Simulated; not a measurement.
# C: optical-spectrum calculation

C (P6₃/mmc, 12 atoms in the cell), computed with DFT LDA, scalar-relativistic, plane waves, PAW, no spin polarisation.

The structure derives from a Materials Project entry. It belongs to a series of runs on one base structure; here: independent-particle dielectric function.

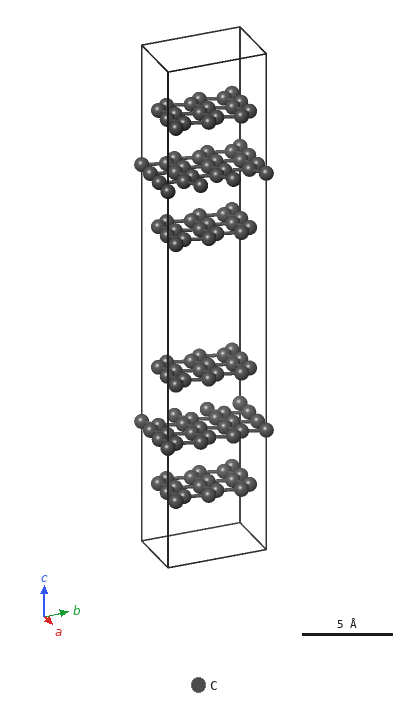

The structure as given in the input (ball-and-stick view of the 3 × 3 repeat of the cell, with the vacuum cut short, seen slightly off an axis). An atom can appear more than once, as a periodic image. Near neighbours in the periodic cell (some may lie outside the picture): C has 3 C at 1.41 Å.

**Input**
```yaml
crystal:
  lattice:
    - [2.4448398387, 0.0, 0.0]
    - [-1.2224199194, 2.1172934085, 0.0]
    - [0.0, 0.0, 29.3266024485]
  atoms:
    - { symbol: C, position: [0.6666666667, 0.3333333333, 1.0024511171] }
    - { symbol: C, position: [0.6666666667, 0.3333333333, 0.5024694163] }
    - { symbol: C, position: [0.6666666667, 0.3333333333, 0.7288639137] }
    - { symbol: C, position: [0.6666666667, 0.3333333333, 0.2288822128] }
    - { symbol: C, position: [0.0, 0.0, 0.615666665] }
    - { symbol: C, position: [0.3333333333, 0.6666666667, 0.2288639137] }
    - { symbol: C, position: [0.0, 0.0, 0.115666665] }
    - { symbol: C, position: [0.6666666667, 0.3333333333, 0.615666665] }
    - { symbol: C, position: [0.3333333333, 0.6666666667, 0.7288822128] }
    - { symbol: C, position: [0.3333333333, 0.6666666667, 0.115666665] }
    - { symbol: C, position: [0.3333333333, 0.6666666667, 0.5024511171] }
    - { symbol: C, position: [0.3333333333, 0.6666666667, 1.0024694163] }
basis:
  ecutwfc: 420
kpoints:
  mp_grid: { grid: [18, 18, 2] }
hamiltonian:
  xc: lda
scf:
  occupations: { method: gaussian, width: 0.1 }
  n_extra_bands: 48
output:
  eigenvalues: true
  optics: { e_range: [0, 14], sigma: 0.1, nscf_kmesh: { grid: [30, 30, 2] } }
checkpoint:
  read: start.run
  write: ck
  compress: false
  write_wavefunctions: false
  write_every: 100000
```

Command:
```bash
dft run input.yaml --threads 4 --pin off --max-ram 12288MiB --backend cpu --events-out ev --progress --plain --runs-dir out
```

**What the program printed**
```
scf.n_extra_bands = 48 over 24 filled bands (N_el = 48.0): the run solves 72 bands
Engine: dft, x86_64-unknown-linux-gnu
Pseudopotentials: kind: paw
Pseudopotential: C, paw, valence charge 4, recommended cutoff 420 eV (normal), C.paw
Functional definition: SPW92
  exchange = slater_x
  correlation = pw_c
Crystal: 12 atoms, lattice volume = 151.807 Å³
Basis set: ecut = 420 eV, 2865 PW (Γ)
Bands: 72, of which v1, the nominal top of the filled ones, is band 24 counted from 1 (23 counted from 0)
Symmetry: 24 space group operations
Space group: P63/mmc (ITA 194), of the structure as read, at distance tolerance 5.3e-5 Å
k-points: 74 of 648
Non-local potential: C, projectors of the file, l = 0: 2, l = 1: 2, l = 2: 1
PAW form: soft (Blöchl's): semilocal exchange-correlation on the pseudo side does not see the compensation charge
PAW frozen core: C, regenerated for the run's functional, and the local potential with it (the file was generated under x = pbe(κ = 0.804, μ = 0.2195149727645171), c = pbe(β = 0.06672455060314922))
PAW one-centre angular grid: C, 110 points (default); XC on 64 Gauss nodes
Initial density: read from a saved state, or passed on in memory by an earlier SCF of this step, an earlier step, the calling program or the single point that the run made first
Initial wavefunctions: pseudopotential atomic-orbital guess
Functional: x = slater, c = lda
iter 1 solved again at ethr=4.56e-8 eV; its pass at ethr=3.10e-3 eV (dr2=2.19e-5 eV) is discarded
SCF iter   1: F=—  HF=-2915.701352 eV  |F-HF|=—  |Δ(HF+E_count)|=         —  Δρ=3.14e-7  dr2=6.74e-11  ethr=4.56e-8  ⟨swp⟩=6.1  Hψ=44643  notcnv=0  defer=4
eigensolver tolerance schedule: the retry pair's looser diagonalisation over-reported the residual by 324421.30 of it (diagonalisation noise at an unbounded share of the residual, at the tolerance the schedule requests for it); recorded, not acted on — ethr = c·dr2/N_el stays at c = 1.0e-1
preconditioner: auto → LDOS  [metal: Δε(μ)=0.008 eV  Ē_g=22.320 eV  σ=0.100 eV  W_gap=0.05  n_scr=20 (ndim 8)  ℏωp=20.9 eV  f_vac=0.319  D(μ)=0.55/eV (n_scr^D=6)  β→1.0]
SCF iter   2: F=—  HF=-2915.701351 eV  |F-HF|=—  |Δ(HF+E_count)|=   1.08e-6  Δρ=3.65e-7  dr2=1.13e-10  ethr=1.00e-12  ⟨swp⟩=3.3  Hψ=9274  notcnv=0  defer=1
SCF iter   3: F=—  HF=-2915.701351 eV  |F-HF|=—  |Δ(HF+E_count)|=  3.73e-11  Δρ=1.77e-7  dr2=2.05e-11  ethr=1.00e-12  ⟨swp⟩=1.0  Hψ=3952  notcnv=0  defer=1
SCF iter   4: F=—  HF=-2915.701351 eV  |F-HF|=—  |Δ(HF+E_count)|=  9.09e-12  Δρ=1.24e-7  dr2=1.03e-11  ethr=1.00e-12  ⟨swp⟩=1.0  Hψ=3952  notcnv=0  defer=1
SCF iter   5: F=-2915.701351 eV  HF=-2915.701351 eV  |F-HF|=4.55e-12  |Δ(HF+E_count)|=  9.09e-13  Δρ=8.63e-8  dr2=5.07e-12  ethr=1.00e-12  ⟨swp⟩=10.7  Hψ=19737  notcnv=0
SCF 1 converged in 5 iterations: F = -2915.701351 eV  dr2 = 5.07e-12
  greatest PAW one-centre occupation: 0.671 electrons in one spin orbital (limit 2), on the C atom at site 9 (counted from 0), in its partial waves of l = 0
NSCF: frozen V_eff on 182 k-points
Optics k sum: 0 of 182 k-points
Optics k sum: 10 of 182 k-points
Optics k sum: 19 of 182 k-points
Optics k sum: 28 of 182 k-points
Optics k sum: 37 of 182 k-points
Optics k sum: 46 of 182 k-points
Optics k sum: 55 of 182 k-points
Optics k sum: 64 of 182 k-points
Optics k sum: 73 of 182 k-points
Optics k sum: 82 of 182 k-points
Optics k sum: 91 of 182 k-points
Optics k sum: 101 of 182 k-points
Optics k sum: 110 of 182 k-points
Optics k sum: 119 of 182 k-points
Optics k sum: 128 of 182 k-points
Optics k sum: 137 of 182 k-points
Optics k sum: 146 of 182 k-points
Optics k sum: 155 of 182 k-points
Optics k sum: 164 of 182 k-points
Optics k sum: 173 of 182 k-points
Optics k sum: 182 of 182 k-points
Optics k sum: 0 of 182 k-points
Optics k sum: 10 of 182 k-points
Optics k sum: 19 of 182 k-points
Optics k sum: 28 of 182 k-points
Optics k sum: 37 of 182 k-points
Optics k sum: 46 of 182 k-points
Optics k sum: 55 of 182 k-points
Optics k sum: 64 of 182 k-points
Optics k sum: 73 of 182 k-points
Optics k sum: 82 of 182 k-points
Optics k sum: 91 of 182 k-points
Optics k sum: 101 of 182 k-points
Optics k sum: 110 of 182 k-points
Optics k sum: 119 of 182 k-points
Optics k sum: 128 of 182 k-points
Optics k sum: 137 of 182 k-points
Optics k sum: 146 of 182 k-points
Optics k sum: 155 of 182 k-points
Optics k sum: 164 of 182 k-points
Optics k sum: 173 of 182 k-points
Optics k sum: 182 of 182 k-points
Optics k sum: 0 of 182 k-points
Optics k sum: 10 of 182 k-points
Optics k sum: 19 of 182 k-points
Optics k sum: 28 of 182 k-points
Optics k sum: 37 of 182 k-points
Optics k sum: 46 of 182 k-points
Optics k sum: 55 of 182 k-points
Optics k sum: 64 of 182 k-points
Optics k sum: 73 of 182 k-points
Optics k sum: 82 of 182 k-points
Optics k sum: 91 of 182 k-points
Optics k sum: 101 of 182 k-points
Optics k sum: 110 of 182 k-points
Optics k sum: 119 of 182 k-points
Optics k sum: 128 of 182 k-points
Optics k sum: 137 of 182 k-points
Optics k sum: 146 of 182 k-points
Optics k sum: 155 of 182 k-points
Optics k sum: 164 of 182 k-points
Optics k sum: 173 of 182 k-points
Optics k sum: 182 of 182 k-points
Optics k sum: 0 of 182 k-points
Optics k sum: 10 of 182 k-points
Optics k sum: 19 of 182 k-points
Optics k sum: 28 of 182 k-points
Optics k sum: 37 of 182 k-points
Optics k sum: 46 of 182 k-points
Optics k sum: 55 of 182 k-points
Optics k sum: 64 of 182 k-points
Optics k sum: 73 of 182 k-points
Optics k sum: 82 of 182 k-points
Optics k sum: 91 of 182 k-points
Optics k sum: 101 of 182 k-points
Optics k sum: 110 of 182 k-points
Optics k sum: 119 of 182 k-points
Optics k sum: 128 of 182 k-points
Optics k sum: 137 of 182 k-points
Optics k sum: 146 of 182 k-points
Optics k sum: 155 of 182 k-points
Optics k sum: 164 of 182 k-points
Optics k sum: 173 of 182 k-points
Optics k sum: 182 of 182 k-points
SCF converged after 5 iterations
Free energy (F): -2915.701351 eV
Harris-Foulkes:  -2915.701351 eV  (|F-HF|=4.55e-12)
Internal energy: -2915.698590 eV  (E = F + TS)
E sigma→0 (E₀):  -2915.699970 eV
Entropy (-TS):   -0.002761 eV (-0.230 meV/atom)
Fermi energy:    3.313706 eV
--- Per-component energies (eV) ---
  E_band       = -279.279858
  E_kinetic    = 1098.409751
  E_local      = -7907.156110  (includes V_loc(G=0)·N_el)
  E_nonlocal   = 342.892579
  E_hartree    = 3495.342654
  E_xc         = -571.874581
  E_vxc        = -711.064519  (∫ρ·V_xc dr)
  E_paw        = -1103.573993  (= ΣΔE_a)
  E_vpaw       = -93.046914  (= ΣTr[D̂ρ^β])
  E_aug_tail   = 0.000113  (compensation charges beyond the density's cutoff)
  E_ewald      = 1729.507008
  E_core_change = 0.753990  (= ΣΔE_core)
  E_smearing   = -0.002761  (= −TS)
  E_closure    = -0.000000  (closes the sum)
  Σ components = -2915.701351   (vs F -2915.701351, Δ=0.00e0)
--- Band table (eV; the first three rows and the last of 74) ---
  k-point 0: bands = ["-16.2807", "-16.2807", "-16.1661", "-16.1661", "-16.0375", "-16.0375", "-5.2071", "-5.2069", "-4.4998", "-4.4991", "-3.7002", "-3.7000", "0.3197", "0.3197", "0.3197", "0.3197", "0.3226", "0.3226", "0.3233", "0.3233", "0.3397", "0.3397", "0.3398", "0.3398", "6.5924", "6.8117", "7.1974", "7.8087", "8.5650", "9.4801", "10.5270", "11.7778", "11.7778", "11.7780", "11.7780", "11.7926", "11.7926", "11.7929", "11.7929", "11.8093", "11.8199", "11.8199", "11.8216", "11.8216", "12.3563", "13.3707", "14.8752", "14.8755", "14.9498", "14.9518", "15.0370", "15.0376", "16.5914", "16.5919", "16.6760", "16.6761", "16.7536", "16.7621", "16.8079", "17.2978", "21.6891", "22.7919", "23.8923", "25.4400", "25.6211", "25.6241", "25.7782", "25.7785", "25.9498", "25.9521", "27.1189", "28.0179"]
  k-point 1: bands = ["-16.2807", "-16.2807", "-16.1661", "-16.1661", "-16.0375", "-16.0375", "-5.2069", "-5.2069", "-4.4996", "-4.4996", "-3.7003", "-3.7003", "0.3197", "0.3197", "0.3197", "0.3197", "0.3227", "0.3227", "0.3227", "0.3227", "0.3396", "0.3396", "0.3396", "0.3396", "6.6736", "6.6736", "7.4824", "7.4824", "9.0068", "9.0068", "11.1010", "11.1010", "11.7779", "11.7779", "11.7779", "11.7779", "11.7923", "11.7923", "11.7923", "11.7923", "11.8198", "11.8198", "11.8198", "11.8198", "12.9867", "12.9867", "14.8760", "14.8760", "14.9503", "14.9503", "15.0375", "15.0375", "16.5918", "16.5918", "16.6761", "16.6761", "16.7617", "16.7617", "17.0511", "17.0511", "22.1253", "22.1253", "24.7174", "24.7174", "25.6214", "25.6214", "25.7785", "25.7785", "25.9501", "25.9501", "27.6340", "27.6340"]
  k-point 2: bands = ["-16.2066", "-16.2066", "-16.0925", "-16.0925", "-15.9645", "-15.9645", "-5.1158", "-5.1157", "-4.4106", "-4.4099", "-3.6136", "-3.6132", "0.0244", "0.0246", "0.0296", "0.0297", "0.0487", "0.0489", "0.1576", "0.1576", "0.1620", "0.1623", "0.1805", "0.1806", "6.6911", "6.9117", "7.2917", "7.9048", "8.6549", "9.5687", "10.6112", "11.7801", "11.8062", "11.8129", "11.8404", "11.8676", "11.8682", "11.9450", "12.0988", "12.0990", "12.1136", "12.1137", "12.1412", "12.1419", "12.4566", "13.4533", "14.6114", "14.6121", "14.6938", "14.6945", "14.7862", "14.7866", "16.7037", "16.7044", "16.7903", "16.7904", "16.8647", "16.8791", "16.9064", "17.3819", "21.7794", "22.8667", "23.9393", "25.4205", "25.8545", "25.8635", "26.0054", "26.0116", "26.1923", "26.1985", "27.0184", "27.7067"]
  k-point 73: bands = ["-9.1937", "-9.1937", "-9.1241", "-9.1241", "-9.1217", "-9.1217", "-9.1200", "-9.1200", "-9.1082", "-9.1082", "-9.0428", "-9.0428", "-7.4415", "-7.4415", "-7.4383", "-7.4383", "-7.4265", "-7.4265", "2.8169", "2.8169", "3.3030", "3.3030", "3.3078", "3.3078", "3.3161", "3.3161", "3.3284", "3.3284", "3.8518", "3.8518", "13.4226", "13.4226", "13.5917", "13.5917", "13.9604", "13.9604", "15.7879", "15.7879", "15.9495", "15.9495", "16.2281", "16.2281", "16.6736", "16.6736", "17.2760", "17.2760", "17.2799", "17.2799", "17.8302", "17.8302", "18.2363", "18.2363", "18.8200", "18.8200", "18.9673", "18.9673", "19.0364", "19.0364", "19.8531", "19.8531", "20.0556", "20.0556", "20.0569", "20.0569", "21.6206", "21.6206", "22.1214", "22.1214", "22.1498", "22.1498", "23.1601", "23.1601"]
```

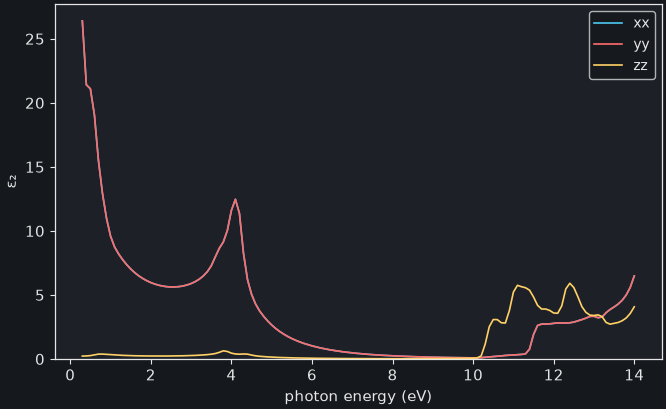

Imaginary part of the dielectric function from interband transitions of independent particles. Its largest value, about 18 on average over the axes, is at 0.3 eV.

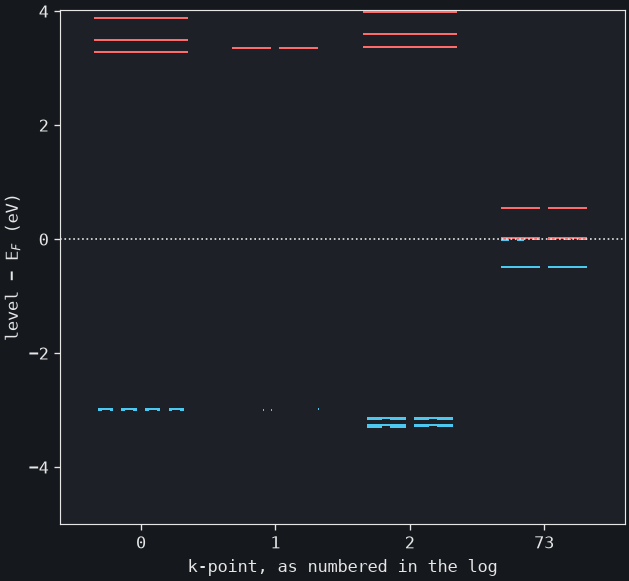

Kohn–Sham levels near the Fermi level (dotted) at the few k-points that the log prints; levels within 0.02 eV of each other stand side by side. The system is metallic on the full mesh.

**Results in brief**

| quantity | value |
| --- | --- |
| outcome | converged |
| space group (tolerance 0.01 Å) | P6₃/mmc (194) |
| electrons treated | 48 |
| free energy | −2915.7014 eV |
| Fermi energy | 3.314 eV |
| gap on the k-point mesh | none (metallic) |
| hardware | 4 threads of Oxide Virtual Turin-like (Zen 5), 32 GiB of memory available, shared host |
| wall time | 6.4 min (CPU time 25 min) |
| peak memory | 4.1 GiB |

Warnings of the run: the optical spectrum is taken on partly filled bands.
